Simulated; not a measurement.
**Ga2Se3 (Cc): band gap by G0W0 on LDA**

How far does one-shot GW move the LDA gap of Ga2Se3 (Cc)?

Calculated with an electronic-structure code; LDA, then G0W0 on it, plane waves, PAW.

### Step 1. The starting structure

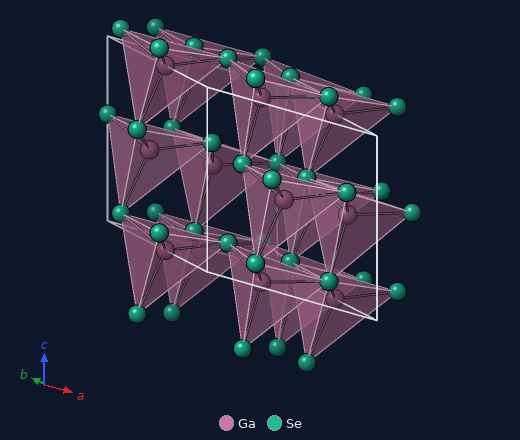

Start, viewed slightly off an axis; gallium pink, selenium teal. This picture shows the conventional cell, with its axes. Some periodic images of atoms are drawn too.

Structure file:

```cif
data_structure
_symmetry_space_group_name_H-M 'Cc'
_symmetry_Int_Tables_number 9
_cell_length_a 6.6600
_cell_length_b 11.6500
_cell_length_c 6.6600
_cell_angle_alpha 90.000
_cell_angle_beta 108.120
_cell_angle_gamma 90.000
_cell_volume 491.12
loop_
_atom_site_label
_atom_site_type_symbol
_atom_site_symmetry_multiplicity
_atom_site_Wyckoff_symbol
_atom_site_fract_x
_atom_site_fract_y
_atom_site_fract_z
_atom_site_occupancy
Ga1 Ga 4 a 0.96990 0.75680 0.99670 1
Ga2 Ga 4 a 0.50000 0.92020 0.00000 1
Se1 Se 4 a 0.35890 0.74280 0.10730 1
Se2 Se 4 a 0.83220 0.58180 0.11160 1
Se3 Se 4 a 0.86880 0.92070 0.13680 1
```

The cell and positions come from the Crystallography Open Database and are kept as given unless a step says otherwise.

The logs state that the PAW files were generated under PBE.

### Step 2. The LDA band structure

Levels along a band path and on the mesh show where this functional puts the band edges.

This step: DFT, LDA, plane waves, PAW; PAW set soft_1.

input.yaml

```yaml
crystal:
  lattice:
    - [3.33, -5.825, 0.0]
    - [3.33, 5.825, 0.0]
    - [-2.0713146338, 0.0, 6.3297121331]
  atoms:
    - { symbol: Ga, position: [0.2131, 0.7267, 0.9967] }
    - { symbol: Ga, position: [0.7267, 0.2131, 0.4967] }
    - { symbol: Ga, position: [0.5798, 0.4202, 0.0] }
    - { symbol: Ga, position: [0.4202, 0.5798, 0.5] }
    - { symbol: Se, position: [0.6161, 0.1017, 0.1073] }
    - { symbol: Se, position: [0.1017, 0.6161, 0.6073] }
    - { symbol: Se, position: [0.2504, 0.414, 0.1116] }
    - { symbol: Se, position: [0.414, 0.2504, 0.6116] }
    - { symbol: Se, position: [0.9481, 0.7895, 0.1368] }
    - { symbol: Se, position: [0.7895, 0.9481, 0.6368] }
kpoints:
  mp_grid: { grid: [4, 4, 4] }
  band_path:
    path:
      - [[0.0, 0.0, 0.0], [-0.5, 0.5, 0.0], [-0.5, 0.5, 0.5], [0.0, 0.0, 0.5], [0.0, 0.0, 0.0]]
      - [[-0.5, 0.0, 0.5], [0.0, 0.0, 0.0], [-0.5, 0.0, 0.0]]
    npoints: 10
hamiltonian:
  xc: lda
  pseudopotentials: { kind: paw, paw: { folder: soft_1 }, xc_functional: pbe }
scf:
  occupations: { method: fermi_dirac, width: 0.02 }
  n_extra_bands: 7
output:
  eigenvalues: true
  write_density: true
  write_potential: true
  elf: true
  volumetric_format: npy
```

The run is started by

```console
$ dft run input.yaml --threads 3 --pin off --max-ram 92160MiB --backend cuda --events-out ev --progress --plain --runs-dir out --devices 1 --max-vram 13GiB
```

Numbers of over 12 decimals in the logs are rounded to 6 here.

The log of the run:

```text
scf.n_extra_bands = 7 over 74 filled bands (N_el = 148.0): the run solves 81 bands
GPUs: using 1 of 1 available (devices: 1).
Engine: dft, x86_64-unknown-linux-gnu
Pseudopotentials: kind: paw
Pseudopotential: Ga, paw, valence charge 13, recommended cutoff 420 eV (normal), soft_1/Ga.paw
Pseudopotential: Se, paw, valence charge 16, recommended cutoff 420 eV (normal), soft_1/Se.paw
Functional definition: SPW92
  exchange = slater_x
  correlation = pw_c
device memory: the entry about to start is reckoned to put 6.0 GiB on a device that reports 29.5 GiB free (of which the cap on the GPU budget leaves the run 13.0 GiB)
GPU FFT provider: cuFFT
GPU libraries: cuBLAS 13.8.2, cuFFT 12.4.0, cuSOLVER 12.3.4
Crystal: 10 atoms, lattice volume = 245.558 Å³
Basis set: ecut = 420 eV, 4803 PW (Γ)
Bands: 81, of which v1, the nominal top of the filled ones, is band 74 counted from 1 (73 counted from 0)
Symmetry: 2 space group operations
Space group: Cc (ITA 9), of the structure as read, at distance tolerance 6.3e-5 Å
k-points: 24 of 64 (time reversal used)
Non-local potential: Ga, projectors of the file, l = 0: 2, l = 1: 2, l = 2: 3, l = 3: 1
Non-local potential: Se, projectors of the file, l = 0: 2, l = 1: 2, l = 2: 3, l = 3: 1
PAW form: soft (Blöchl's): semilocal exchange-correlation on the pseudo side does not see the compensation charge
PAW frozen core: Ga, regenerated for the run's functional, and the local potential with it (the file was generated under x = pbe(κ = 0.804, μ = 0.219515), c = pbe(β = 0.066725))
PAW frozen core: Se, regenerated for the run's functional, and the local potential with it (the file was generated under x = pbe(κ = 0.804, μ = 0.219515), c = pbe(β = 0.066725))
PAW one-centre angular grid: Ga, 590 points (default); XC on 64 Gauss nodes
PAW one-centre angular grid: Se, 590 points (default); XC on 64 Gauss nodes
Initial density: superposition of atomic densities (chi_scale 0.1, normalization cell, long waves kept (reshape's long-wave potential 0.06 eV rms))
Initial wavefunctions: pseudopotential atomic-orbital guess
GPU buffer pool allocated for 91125 grid points (all kernels)
GPU transforms: local potential and band sums: pruned to the plane-wave sphere, on 45×45×45
Functional: x = slater, c = lda
SCF iter   1: F=—  HF=-47135.290542 eV  |F-HF|=—  |Δ(HF+E_count)|=         —  Δρ=5.36e-2  dr2=6.35e0  ethr=3.10e-3  ⟨swp⟩=6.0  Hψ=7257  notcnv=0
preconditioner: auto → Resta (q_TF=auto, 2.508 Å⁻¹)  ε∞=3.6  [insulator: Δε(μ)=0.953 eV  Ē_g=13.818 eV  σ=0.020 eV  W_gap=1.00  n_scr=64 (ndim 8)  ℏωp=22.2 eV  f_vac=0.016  D(μ)=0.00/eV (n_scr^D=0)  ε∞_Penn≈3.6]
SCF iter   2: F=—  HF=-47133.496405 eV  |F-HF|=—  |Δ(HF+E_count)|=    1.79e0  Δρ=2.25e-2  dr2=9.84e-1  ethr=3.10e-3  ⟨swp⟩=2.7  Hψ=3582  notcnv=0  defer=54
SCF iter   3: F=—  HF=-47133.023174 eV  |F-HF|=—  |Δ(HF+E_count)|=   4.73e-1  Δρ=9.65e-3  dr2=1.87e-1  ethr=6.65e-4  ⟨swp⟩=2.2  Hψ=3066  notcnv=0  defer=54
SCF iter   4: F=—  HF=-47132.925729 eV  |F-HF|=—  |Δ(HF+E_count)|=   9.74e-2  Δρ=2.19e-3  dr2=1.40e-2  ethr=1.27e-4  ⟨swp⟩=3.0  Hψ=3164  notcnv=0  defer=54
SCF iter   5: F=—  HF=-47132.929866 eV  |F-HF|=—  |Δ(HF+E_count)|=   4.14e-3  Δρ=5.95e-4  dr2=1.36e-3  ethr=9.45e-6  ⟨swp⟩=2.0  Hψ=3060  notcnv=0  defer=54
SCF iter   6: F=—  HF=-47132.929129 eV  |F-HF|=—  |Δ(HF+E_count)|=   7.37e-4  Δρ=1.65e-4  dr2=9.92e-5  ethr=9.20e-7  ⟨swp⟩=2.0  Hψ=3666  notcnv=0  defer=54
SCF iter   7: F=—  HF=-47132.929482 eV  |F-HF|=—  |Δ(HF+E_count)|=   3.52e-4  Δρ=7.75e-5  dr2=1.31e-5  ethr=6.70e-8  ⟨swp⟩=2.0  Hψ=3720  notcnv=0  defer=54
SCF iter   8: F=—  HF=-47132.929498 eV  |F-HF|=—  |Δ(HF+E_count)|=   1.59e-5  Δρ=2.18e-5  dr2=1.76e-6  ethr=8.86e-9  ⟨swp⟩=2.0  Hψ=3666  notcnv=0  defer=54
SCF iter   9: F=—  HF=-47132.929497 eV  |F-HF|=—  |Δ(HF+E_count)|=   3.68e-7  Δρ=8.81e-6  dr2=1.78e-7  ethr=1.19e-9  ⟨swp⟩=2.0  Hψ=3186  notcnv=0  defer=54
SCF iter  10: F=-47132.929497 eV  HF=-47132.929497 eV  |F-HF|=1.38e-9  |Δ(HF+E_count)|=   7.21e-8  Δρ=3.07e-6  dr2=2.28e-8  ethr=6.76e-11  ⟨swp⟩=9.0  Hψ=7694  notcnv=0
SCF 1 converged in 10 iterations: F = -47132.929497 eV  dr2 = 2.28e-8
  greatest PAW one-centre occupation: 1.000 electrons in one spin orbital (limit 2), on the Se atom at site 9 (counted from 0), in its partial waves of l = 2
device memory: the entry about to start is reckoned to put 4.5 GiB on a device that reports 33.3 GiB free (of which the cap on the GPU budget leaves the run 13.0 GiB)
NSCF: frozen V_eff on 62 k-points
SCF converged after 10 iterations
Free energy (F): -47132.929497 eV
Harris-Foulkes:  -47132.929497 eV  (|F-HF|=1.38e-9)
Internal energy: -47132.929497 eV  (E = F + TS)
E sigma→0 (E₀):  -47132.929497 eV
Fermi energy:    7.001751 eV
--- Per-component energies (eV) ---
  E_band       = -2749.661617
  E_kinetic    = 1113.720256
  E_local      = -23001.659804  (includes V_loc(G=0)·N_el)
  E_nonlocal   = -2465.457899
  E_hartree    = 12591.250381
  E_xc         = -758.739600
  E_vxc        = -766.409327  (∫ρ·V_xc dr)
  E_paw        = -19940.422722  (= ΣΔE_a)
  E_vpaw       = -2812.357775  (= ΣTr[D̂ρ^β])
  E_aug_tail   = -0.003135  (compensation charges beyond the density's cutoff)
  E_ewald      = -14691.835058
  E_core_change = 20.218085  (= ΣΔE_core)
  E_smearing   = -0.000000  (= −TS)
  E_closure    = -0.000000  (closes the sum)
  Σ components = -47132.929497   (vs F -47132.929497, Δ=0.00e0)
--- Band table (eV; the first three rows and the last of 24) ---
  k-point 0: bands = [... 70 lower, 5.5220, 5.9975, 6.3192, 6.5066, 7.4963, 8.1118, 8.9079, 9.3701, ... 3 higher]
  k-point 1: bands = [... 70 lower, 5.4900, 5.6575, 6.0953, 6.2434, 8.2809, 8.3312, 9.0861, 9.3820, ... 3 higher]
  k-point 2: bands = [... 70 lower, 5.5654, 5.5654, 6.0936, 6.0936, 8.5299, 8.5299, 9.1756, 9.1756, ... 3 higher]
  k-point 23: bands = [... 70 lower, 4.7538, 4.7538, 5.6496, 5.6496, 9.0527, 9.0527, 9.2351, 9.2351, ... 3 higher]
```

Wall time 8.1 s (1 × NVIDIA H100 80GB HBM3 (shared by 6 runs) with 3 threads of AMD EPYC 7R13 (Zen 3), shared host); peak memory 1.1 GiB; 13 s of CPU time.

The column dr2 measures how far the density is from self-consistency, as an energy; F and HF (Harris–Foulkes) agree once it is small.

This step gave:

```yaml
filled_bands: 74
gap: 0.9896 eV
valence_top_at: Γ
conduction_bottom_at: Γ
least_direct_gap: 0.9896 eV
```

Over mesh and path the gap is 0.990 eV, direct, at k = Γ.

Electronic bands along the path, in eV, zero at the top of the highest nominally filled band:

```csv
point,band 71,band 72,band 73,band 74,band 75,band 76,band 77,band 78
Γ,-0.98,-0.51,-0.19,0.00,0.99,1.61,2.40,2.86
Y,-1.21,-1.18,-0.67,-0.17,1.55,1.82,2.14,2.53
M,-1.75,-1.75,-0.86,-0.86,2.55,2.55,2.73,2.73
A,-0.94,-0.94,-0.41,-0.41,2.02,2.02,2.67,2.67
Γ,-0.98,-0.51,-0.19,0.00,0.99,1.61,2.40,2.86
jump to L2,-1.50,-1.22,-0.81,-0.51,1.45,1.84,2.14,2.56
Γ,-0.98,-0.51,-0.19,0.00,0.99,1.61,2.40,2.86
V2,-1.66,-1.46,-0.93,-0.19,2.33,2.49,2.59,3.14
```

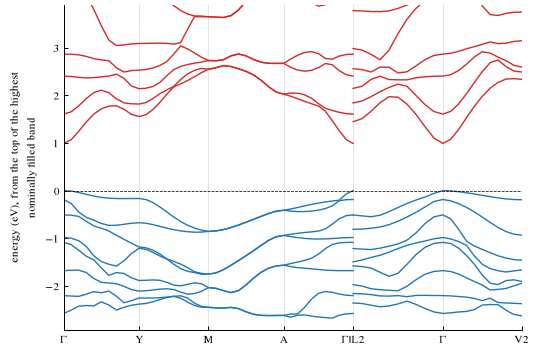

Electronic bands along the path; lines of filled and empty bands in two colours.

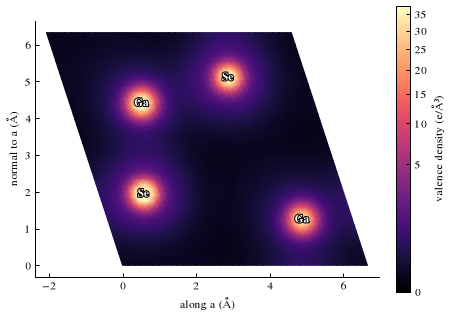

Valence density in the ac plane of the conventional cell at fractional y = 0.243, with atoms of Ga and Se within 0.2 Å of it. It is the smooth field of the valence electrons, not physical close to the nuclei. The map starts off the cell's origin, so that atoms lie inside it. The colour scale is stretched toward low values.

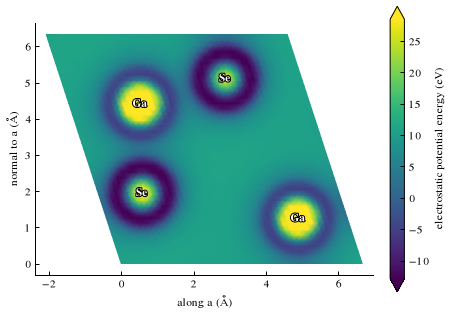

Electrostatic potential energy in the ac plane of the conventional cell at fractional y = 0.243, with atoms of Ga and Se within 0.2 Å of it. With pseudopotentials it is smooth inside the atoms' cores, unlike the true potential. The map starts off the cell's origin, so that atoms lie inside it.

### Step 3. One-shot GW

G0W0 replaces the xc potential by a self-energy built once from the orbitals of the start. Levels are corrected in the window of bands that the input names, at points of the mesh.

This step: G0W0 on LDA, plane waves, PAW; PAW set soft_1.

input.yaml, the sections that differ from step 2:

```yaml
kpoints:
  mp_grid: { grid: [4, 4, 2] }
scf:
  occupations: { method: fixed }
gw:
  n_empty_bands: 1024
  ecut_chi: 150.0
  qp_bands: [v3, c3]
  qp_kpoints: band_edges
  screening: { model: contour_deformation }
# crystal, hamiltonian: as in step 2
# output: removed
```

The log of the run:

```text
GPUs: using 1 of 1 available (devices: 1).
[...]
GPU FFT provider: cuFFT
GPU libraries: cuBLAS 13.8.2, cuFFT 12.4.0, cuSOLVER 12.3.4
Crystal: 10 atoms, lattice volume = 245.558 Å³
Basis set: ecut = 420 eV, 4803 PW (Γ)
Bands: 89, of which v1, the nominal top of the filled ones, is band 74 counted from 1 (73 counted from 0)
Symmetry: 2 space group operations
[...]
k-points: 14 of 32 (time reversal used)
[...]
GPU buffer pool allocated for 91125 grid points (all kernels)
[...]
SCF iter   1: F=—  HF=-47135.262530 eV  |F-HF|=—  |Δ(HF+E_count)|=         —  Δρ=5.36e-2  dr2=6.36e0  ethr=3.10e-3  ⟨swp⟩=4.7  Hψ=3829  notcnv=0  defer=179
[...]
SCF iter  10: F=-47132.901070 eV  HF=-47132.901070 eV  |F-HF|=9.31e-10  |Δ(HF+E_count)|=   4.85e-8  Δρ=2.41e-6  dr2=1.30e-8  ethr=6.76e-11  ⟨swp⟩=9.9  Hψ=5780  notcnv=0
SCF 1 converged in 10 iterations: F = -47132.901070 eV  dr2 = 1.30e-8
[...]
NSCF: frozen V_eff on 14 k-points
the band table was solved once the SCF had ended and its energy, with any forces and stress, was formed, with the checks that follow a solve (4521 applications of the Hamiltonian). They found nothing against the state; the energy, forces and stress were not computed again (output.eigenvalues in the input reference)
[...]
G₀W₀ screening: q 1/14
[... further progress lines ...]
[...]
SCF converged after 10 iterations
Free energy (F): -47132.901070 eV
[...]
Internal energy: -47132.901070 eV  (E = F + TS)
E sigma→0 (E₀):  -47132.901070 eV
Fermi energy:    6.512024 eV
[...]
--- Band table (eV; the first three rows and the last of 14) ---
  k-point 0: bands = [... 70 lower, 5.5230, 5.9984, 6.3196, 6.5120, 7.4958, 8.1128, 8.9081, 9.3707, ... 11 higher]
  k-point 1: bands = [... 70 lower, 5.5658, 5.5658, 6.0955, 6.0955, 8.5302, 8.5302, 9.1760, 9.1760, ... 11 higher]
  k-point 2: bands = [... 70 lower, 4.9626, 5.2729, 5.9517, 6.4119, 8.4842, 9.0041, 9.4188, 9.5756, ... 11 higher]
  k-point 13: bands = [... 70 lower, 4.7540, 4.7540, 5.6531, 5.6531, 9.0525, 9.0525, 9.2355, 9.2355, ... 11 higher]
--- G₀W₀: contour deformation, 7 samples at zero and on the imaginary axis and 1 off it, 32 q-points, 1024 empty bands' worth ---
  eigenvalues of the whole cell's RPA ε∞ on this k-mesh (on a slab, of 1 + 4πα/V) = 8.6889, 9.2128, 11.6629; static W/v taken at q = 0 is 0.094095
  gw.qp_kpoints: band_edges: 10 of 14 stored k-points solved, in 1 pass; an edge of the gap read off the rows below is read off those points alone
    valence top: of the k-points left out ik 7 came nearest to being solved in a further pass, in band 74 (counted from 1, as in the quasiparticle table): it holds the edge there only if its correction is more favourable than any solved in that band by at least 0.542 eV; those differ by 0.016 eV
    conduction bottom: of the k-points left out ik 7 came nearest to being solved in a further pass, in band 75 (counted from 1, as in the quasiparticle table): it holds the edge there only if its correction is more favourable than any solved in that band by at least 0.577 eV; those differ by 0.089 eV
    ik  band        ε_KS         Σx   Σc(E_QP)       V_xc       Z   E_QP_lin       E_QP  E_QP is
     0    72      5.9984   -18.3050     1.4459   -16.3607  0.7478     5.4912     5.4999  root
     0    73      6.3196   -17.9531     1.5320   -15.9094  0.7418     5.7980     5.8078  root
     0    74      6.5120   -18.0050     1.7335   -15.7317  0.7374     5.9605     5.9722  root
     0    75      7.4958   -10.7497    -3.5926   -14.8645  0.7719     8.0265     8.0180  root
     0    76      8.1128    -9.9669    -3.7501   -14.2263  0.7704     8.6307     8.6223  root
     0    77      8.9081    -8.4803    -4.1117   -13.0440  0.7677     9.3672     9.3600  root
     1    72      5.5658   -17.9903     1.6432   -15.8295  0.7433     5.0379     5.0481  root
     1    73      6.0955   -17.6461     1.7697   -15.3375  0.7348     5.5442     5.5565  root
     1    74      6.0955   -17.6461     1.7697   -15.3375  0.7348     5.5442     5.5565  root
     1    75      8.5302   -10.3146    -3.9159   -14.7750  0.7660     9.0850     9.0746  root
     1    76      8.5302   -10.3146    -3.9159   -14.7750  0.7660     9.0850     9.0746  root
     1    77      9.1760    -9.1262    -4.2014   -13.8005  0.7612     9.6571     9.6487  root
     2    72      5.2729   -17.6273     1.8453   -15.2466  0.7345     4.7254     4.7375  root
     2    73      5.9517   -17.5151     1.6593   -15.3410  0.7366     5.4259     5.4369  root
     2    74      6.4119   -17.7888     1.7677   -15.4810  0.7356     5.8598     5.8718  root
     2    75      8.4842   -11.4350    -3.7931   -15.7294  0.7602     8.9941     8.9855  root
     2    76      9.0041   -10.6843    -4.0068   -15.2138  0.7586     9.5368     9.5268  root
     2    77      9.4188   -10.0604    -4.3219   -14.9173  0.7532     9.9656     9.9538  root
     3    72      5.4656   -17.7472     1.6977   -15.5302  0.7392     4.9357     4.9463  root
     3    73      5.8387   -17.3784     1.8671   -14.9743  0.7296     5.2885     5.3017  root
     3    74      6.0046   -17.3446     1.8900   -14.9043  0.7299     5.4405     5.4544  root
     3    75      8.6999    -9.3506    -3.9749   -13.7848  0.7660     9.1664     9.1592  root
     3    76      8.8222   -10.3907    -4.0145   -14.9073  0.7597     9.3333     9.3243  root
     3    77      9.1114   -10.8060    -4.0848   -15.4180  0.7554     9.6491     9.6385  root
     4    72      5.0472   -17.5817     1.8215   -15.2462  0.7335     4.5221     4.5332  root
     4    73      5.5756   -17.1871     1.9150   -14.7466  0.7252     5.0365     5.0500  root
     4    74      6.3191   -17.5317     1.8461   -15.1386  0.7325     5.7592     5.7721  root
     4    75      8.8407    -9.9661    -4.0071   -14.4642  0.7624     9.3403     9.3316  root
     4    76      8.9937   -10.4004    -4.1068   -15.0375  0.7585     9.5346     9.5240  root
     4    77      9.0978    -9.5980    -4.0950   -14.1913  0.7622     9.6051     9.5961  root
     5    72      5.2910   -17.6904     1.7694   -15.3942  0.7370     4.7529     4.7642  root
     5    73      5.6974   -17.0025     1.9534   -14.5121  0.7236     5.1463     5.1603  root
     5    74      5.9987   -17.3751     1.9089   -14.9147  0.7293     5.4330     5.4471  root
     5    75      7.9524   -10.1176    -3.7192   -14.3235  0.7696     8.4465     8.4390  root
     5    76      8.3457    -9.6271    -3.8172   -13.9136  0.7682     8.8222     8.8150  root
     5    77      8.6509    -7.0040    -3.8535   -11.1671  0.7798     8.9633     8.9605  root
     6    72      4.9921   -17.4614     1.9240   -15.0031  0.7304     4.4451     4.4577  root
     6    73      5.9707   -17.6056     1.7157   -15.3649  0.7355     5.4343     5.4458  root
     6    74      6.2999   -17.6212     1.8902   -15.1766  0.7317     5.7320     5.7454  root
     6    75      8.4504   -10.3774    -3.9596   -14.8685  0.7643     8.9917     8.9818  root
[...]
10    72      5.7180   -17.6407     1.7140   -15.4062  0.7364     5.1862     5.1975  root
    10    73      5.8193   -17.6875     1.6904   -15.4797  0.7376     5.2909     5.3019  root
    10    74      6.3692   -17.7441     1.7659   -15.4364  0.7353     5.8152     5.8274  root
    10    75      8.2223   -10.6163    -3.7122   -14.7836  0.7648     8.6839     8.6774  root
    10    76      8.6137    -9.6806    -3.8685   -14.0086  0.7656     9.0803     9.0732  root
    10    77      8.8911   -10.2342    -4.1043   -14.8777  0.7602     9.4412     9.4303  root
    12    72      5.3214   -17.8033     1.6618   -15.6406  0.7397     4.8108     4.8205  root
    12    73      5.8349   -17.6073     1.7889   -15.2903  0.7330     5.2946     5.3068  root
    12    74      6.3456   -17.7341     1.8068   -15.3783  0.7343     5.7839     5.7965  root
    12    75      8.0599   -10.3196    -3.8240   -14.6675  0.7683     8.5929     8.5837  root
    12    76      8.3221    -8.9555    -3.8813   -13.2724  0.7700     8.7638     8.7577  root
    12    77      8.6438    -7.3570    -3.8238   -11.5217  0.7791     8.9881     8.9847  root
```

Elapsed: 2.2 min, on 1 × NVIDIA H100 80GB HBM3 (shared by 6 runs) with 3 threads; peak memory 4.9 GiB; 3.6 min of CPU time.

Numbers from this step:

```yaml
bands_summed: 1098
rpa_eps_infinity_on_this_mesh_eigenvalues: 8.689, 9.213, 11.66
plane_waves_in_the_screening_matrix: 1033
q_points_in_the_mesh: 32
g0w0_gap_over_the_corrected_points: 2.046 eV
k_of_the_valence_top: 0, 0, 0
k_of_the_conduction_bottom: 0, 0, 0
starting_gap_on_the_mesh: 0.9838 eV
z_at_the_valence_top: 0.7374
z_at_the_conduction_bottom: 0.7719
least_direct_g0w0_gap_over_the_corrected_points: 2.046 eV
```

Over 10 of 14 irreducible mesh points the G0W0 gap is 2.046 eV, direct, at k = Γ. The LDA gap of this run on the mesh is 0.984 eV. The two states that bound the G0W0 gap lie that far apart at the start, so the correction of the gap is 2.046 − 0.984 = +1.062 eV. The start of this run differs from the step before in mesh (4×4×4 and 4×4×2).

Labels follow the order of the start: v1 is the top filled band, c1 the lowest empty one; levels that stay degenerate share a row, the window can cut a multiplet, doubted levels are not marked in this list, bands outside the window were not corrected, and the list may be a part of the corrected levels. Levels before and after the correction, in eV, zero at the valence-band top of each column:

```csv
,conduction bottom,valence top
Kohn-Sham,0.98,0.00
G0W0,2.05,0.00
```

```csv
,level,occupation,energy (eV)
Kohn-Sham,Γ v3,2,-0.514
Kohn-Sham,Γ v2,2,-0.192
Kohn-Sham,Γ v1,2,0.000
Kohn-Sham,Γ c1,0,0.984
Kohn-Sham,Γ c2,0,1.601
Kohn-Sham,Γ c3,0,2.396
G0W0,Γ v3,2,-0.472
G0W0,Γ v2,2,-0.164
G0W0,Γ v1,2,0.000
G0W0,Γ c1,0,2.046
G0W0,Γ c2,0,2.650
G0W0,Γ c3,0,3.388
```

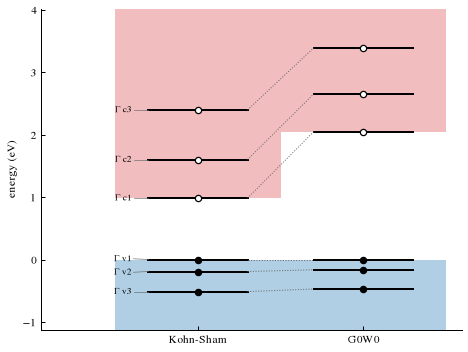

Levels before and after the correction. Shaded: valence and conduction bands. Filled marks are occupied levels, open marks empty ones.

The parts of the quasiparticle energy for the two states that bound the G0W0 gap, in eV on the run's own scale (QP = start + Σx + Σc − Vxc, with Σc at the quasiparticle energy):

```csv
edge,k,band,start,Σx,Σc,Vxc,Z,QP
valence top,Γ,74,6.512,−18.005,1.734,−15.732,0.737,5.972
conduction bottom,Γ,75,7.496,−10.750,−3.593,−14.864,0.772,8.018
```

(Part 1 of 2 ends here.)

[Paths, hosts, dates, memory and timing lines, banners, echoed tables and standing remarks are left out of the program output.]

[Logs are printed without paths, hosts, clocks, repeated set-up lines and the standing remarks that a program may print on its own settings, such as how far it seeks lower states.]

[Runs of the session that timed out or met a known fault of the program may be left out.]

[Cells called generated may have been cut or substituted from an entry of the Crystallography Open Database or the Materials Project.]

[Hosts, paths, dates, database ids (printed as entryN), source tags and the programs' standing remarks are cut or masked in the printed files.]

[Where an RPA ε∞ is given, it is that of the G0W0 mesh and is not shown converged in it. Names of k-points follow the symmetry that the program found, which can be lower than the space group named. Band edges on a path are those of the sampled points; other points can move an edge, and change direct to indirect where valleys lie close.]

[Hybrid gaps are those of their k-mesh and are not shown converged in it.]
